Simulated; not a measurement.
# AlRu: single-point calculation

- system: AlRu (2 atoms in the cell)
- method: DFT PBEsol, scalar-relativistic, plane waves, PAW, no spin polarisation

The structure derives from an entry of the Crystallography Open Database.

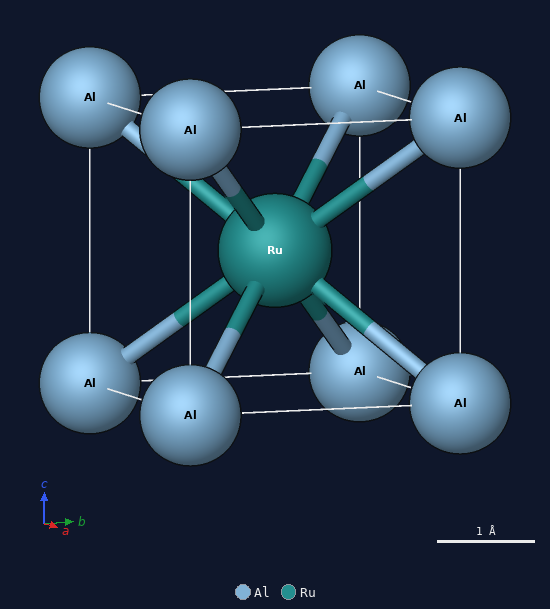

The structure as given in the input (ball-and-stick view of the cell of the calculation, seen slightly off an axis). An atom can appear more than once, as a periodic image. Near neighbours in the periodic cell (some may lie outside the picture): Al has 8 Ru at 2.59 Å; Ru has 8 Al at 2.59 Å.

### Input
```yaml
crystal:
  lattice:
    - [2.9916, 0.0, 0.0]
    - [0.0, 2.9916, 0.0]
    - [0.0, 0.0, 2.9916]
  atoms:
    - { symbol: Al, position: [0.0, 0.0, 0.0] }
    - { symbol: Ru, position: [0.5, 0.5, 0.5] }
basis:
  ecutwfc: 420
kpoints:
  mp_grid: { grid: [6, 6, 6] }
hamiltonian:
  xc: pbesol
scf:
  occupations: { method: gaussian, width: 0.1 }
output:
  forces: true
  stress: true
  eigenvalues: true
```

Launch command:
```bash
dft run input.yaml --threads 4 --pin off --max-ram 10240MiB --backend cpu --events-out ev --progress --plain --runs-dir out
```

### What the program printed
```
Engine: dft, x86_64-unknown-linux-gnu
Pseudopotentials: kind: paw
Pseudopotential: Al, paw, valence charge 3, recommended cutoff 420 eV (normal), Al.paw
Pseudopotential: Ru, paw, valence charge 16, recommended cutoff 420 eV (normal), Ru.paw
Functional definition: PBEsol
  exchange = pbesol_x
  correlation = pbesol_c
Crystal: 2 atoms, lattice volume = 26.774 Å³
Basis set: ecut = 420 eV, 485 PW (Γ), exchange–correlation on 40×40×40 points (8 copies of the dense FFT grid, shifted against one another)
Bands: 14, of which v1, the nominal top of the filled ones, is band 10 counted from 1 (9 counted from 0)
Symmetry: 48 space group operations
Space group: Pm-3m (ITA 221), of the structure as read, at distance tolerance 3.0e-5 Å
k-points: 20 of 216
Non-local potential: Al, projectors of the file, l = 0: 2, l = 1: 2, l = 2: 1
Non-local potential: Ru, projectors of the file, l = 0: 3, l = 1: 2, l = 2: 2, l = 3: 1
PAW form: soft (Blöchl's): semilocal exchange-correlation on the pseudo side does not see the compensation charge
PAW frozen core: Al, regenerated for the run's functional, and the local potential with it (the file was generated under x = pbe(κ = 0.804, μ = 0.2195149727645171), c = pbe(β = 0.06672455060314922))
PAW frozen core: Ru, regenerated for the run's functional, and the local potential with it (the file was generated under x = pbe(κ = 0.804, μ = 0.2195149727645171), c = pbe(β = 0.06672455060314922))
PAW one-centre angular grid: Al, 110 points (default); XC on 64 Gauss nodes
PAW one-centre angular grid: Ru, 590 points (default); XC on 64 Gauss nodes
Initial density: superposition of atomic densities (neutral atoms: chi_scale 0, normalization atom), corrected by the library's trained network
Initial wavefunctions: pseudopotential atomic-orbital guess
Functional: x = pbesol(κ = 0.804, μ = 0.12345679012345678), c = pbesol(β = 0.046)
SCF iter   1: F=—  HF=-6342.316138 eV  |F-HF|=—  |Δ(HF+E_count)|=         —  Δρ=1.45e-2  dr2=3.38e-2  ethr=1.77e-3  ⟨swp⟩=5.0  Hψ=1502  notcnv=0
preconditioner: auto → none  [metal: Δε(μ)=0.064 eV  Ē_g=8.848 eV  σ=0.100 eV  W_gap=0.33  n_scr=6 (ndim 8)  ℏωp=23.8 eV  f_vac=0.000  D(μ)=2.16/eV (n_scr^D=26)  sad-step TF]
SCF iter   2: F=—  HF=-6342.310391 eV  |F-HF|=—  |Δ(HF+E_count)|=   5.75e-3  Δρ=7.71e-3  dr2=1.06e-2  ethr=1.78e-4  ⟨swp⟩=1.1  Hψ=441  notcnv=0
SCF iter   3: F=—  HF=-6342.307837 eV  |F-HF|=—  |Δ(HF+E_count)|=   2.55e-3  Δρ=5.67e-4  dr2=4.28e-5  ethr=5.56e-5  ⟨swp⟩=2.4  Hψ=378  notcnv=0
SCF iter   4: F=—  HF=-6342.307751 eV  |F-HF|=—  |Δ(HF+E_count)|=   8.61e-5  Δρ=1.56e-4  dr2=5.45e-6  ethr=2.25e-7  ⟨swp⟩=2.0  Hψ=427  notcnv=0
iter 5 did not close the SCF: its close was put off for the readings that it lacked (scf_convergence_deferred on its scf_iter line)
SCF iter   5: F=-6342.307750 eV  HF=-6342.307750 eV  |F-HF|=3.88e-8  |Δ(HF+E_count)|=   9.52e-7  Δρ=1.87e-5  dr2=4.98e-8  ethr=2.87e-8  ⟨swp⟩=2.5  Hψ=402  notcnv=0
SCF iter   6: F=-6342.307750 eV  HF=-6342.307750 eV  |F-HF|=7.58e-10  |Δ(HF+E_count)|=   1.47e-8  Δρ=3.88e-6  dr2=1.06e-9  ethr=2.62e-10  ⟨swp⟩=2.9  Hψ=985  notcnv=0
SCF 1 converged in 6 iterations: F = -6342.307750 eV  dr2 = 1.06e-9
  greatest PAW one-centre occupation: 0.999 electrons in one spin orbital (limit 2), on the Ru atom at site 1 (counted from 0), in its partial waves of l = 0
SCF converged after 6 iterations
Free energy (F): -6342.307750 eV
Harris-Foulkes:  -6342.307750 eV  (|F-HF|=7.58e-10)
Internal energy: -6342.295467 eV  (E = F + TS)
E sigma→0 (E₀):  -6342.301609 eV
Entropy (-TS):   -0.012284 eV (-6.142 meV/atom)
Fermi energy:    15.861087 eV
--- Per-component energies (eV) ---
  E_band       = -121.970488
  E_kinetic    = 542.803397
  E_local      = -1798.583446  (includes V_loc(G=0)·N_el)
  E_nonlocal   = 356.419796
  E_hartree    = 637.560348
  E_xc         = -230.665126
  E_vxc        = -270.165676  (∫ρ·V_xc dr)
  E_paw        = -3855.278905  (= ΣΔE_a)
  E_vpaw       = -227.563946  (= ΣTr[D̂ρ^β])
  E_aug_tail   = -0.000189  (compensation charges beyond the density's cutoff)
  E_ewald      = -1994.823776
  E_core_change = 0.272435  (= ΣΔE_core)
  E_smearing   = -0.012284  (= −TS)
  E_closure    = -0.000000  (closes the sum)
  Σ components = -6342.307750   (vs F -6342.307750, Δ=0.00e0)
--- Forces (eV/Å), atoms counted from 1 ---
  atom   1  Al    -0.00000000     0.00000000     0.00000000
  atom   2  Ru     0.00000000    -0.00000000     0.00000000
  max |Σ_I F_I| component: 8.97e-29 eV/Å
--- Stress (GPa, compression-positive) ---
       -3.365326      -0.000000       0.000000
        0.000000      -3.365326       0.000000
        0.000000       0.000000      -3.365326
  P = ⅓ Tr σ = -3.3653 GPa (-33.653 kbar)
--- Band table (eV; the first three rows and the last of 20) ---
  k-point 0: bands = ["-55.7488", "-25.7177", "-25.7177", "-25.7177", "6.3158", "12.4073", "12.4073", "16.1633", "16.1633", "16.1633", "22.0477", "22.0477", "22.0477", "26.9409"]
  k-point 1: bands = ["-55.7448", "-25.7709", "-25.7133", "-25.7133", "6.8399", "12.5389", "12.5860", "15.5960", "15.5960", "16.2252", "20.1844", "23.0177", "23.0177", "25.8950"]
  k-point 2: bands = ["-55.7369", "-25.8760", "-25.7044", "-25.7044", "8.2881", "12.1215", "12.9834", "14.7324", "14.7324", "16.3524", "18.4557", "24.1723", "25.0936", "25.0936"]
  k-point 19: bands = ["-55.7024", "-25.8788", "-25.8788", "-25.8788", "11.3518", "11.3518", "11.3518", "17.6167", "17.6167", "18.5727", "20.0920", "20.0920", "20.0920", "24.5415"]
```

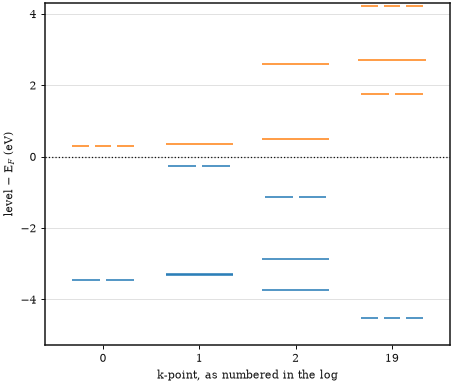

Kohn–Sham levels near the Fermi level (dotted) at the few k-points that the log prints; levels within 0.02 eV of each other stand side by side. The system is metallic on the full mesh.

### Key numbers

```json
{"quantity": "outcome", "value": "converged"}
{"quantity": "space group (tolerance 0.01 Å)", "value": "Pm-3m (221)"}
{"quantity": "electrons treated", "value": "19"}
{"quantity": "free energy", "value": "−6342.3078 eV"}
{"quantity": "Fermi energy", "value": "15.861 eV"}
{"quantity": "gap on the k-point mesh", "value": "none (metallic)"}
{"quantity": "pressure", "value": "−3.37 GPa"}
{"quantity": "largest force (length of the vector)", "value": "under 0.001 eV/Å"}
{"quantity": "hardware", "value": "4 threads of Intel Xeon @ 2.50GHz (Skylake/Cascade Lake), 32 GiB of memory available, shared host"}
{"quantity": "peak memory", "value": "0.34 GiB"}
```
